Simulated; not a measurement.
# How the lattice of Rb₂Te takes up heat

Rb₂Te, cubic, space group Fm3̄m (No. 225); a = 8.264 Å. The phonons behind the curve were computed with LDA by density-functional perturbation theory on 2 × 2 × 2 wavevectors (a plane-wave cutoff of 420 eV and 6 × 6 × 6 k-points), at the computed lattice constants.

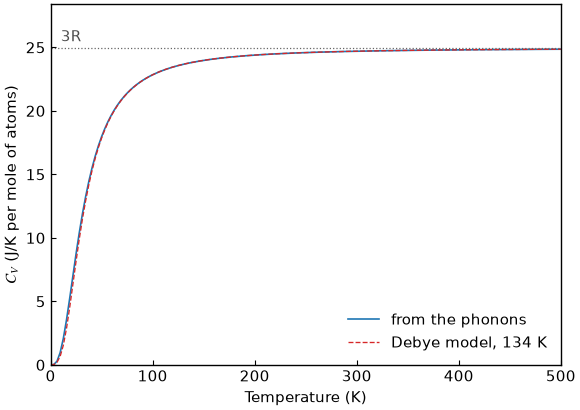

At 300 K the heat capacity is 24.7 J/K per mole of atoms, 99 % of the classical 3R = 24.9. Half of 3R is reached at 33 K and 90 % at 91 K. The highest phonon frequency is 114 cm⁻¹, which corresponds to 164 K: far below that temperature the stiffest modes are hardly excited. The dashed line is a Debye model with 134 K, taken from the second moment of the spectrum. It departs most near 19 K, where it is 0.7 J/K lower than the sum over the computed modes. All of this is harmonic, at constant volume.

The run says nothing on whether this crystal structure is the stable one.

Cost of the run (DFPT phonons, LDA, Rb2Te, 3 atoms, k-mesh 6×6×6, cutoff 420 eV, q-mesh 2×2×2): 73 s of wall time on 2 threads of Intel Xeon 6975P-C (Granite Rapids), shared host.
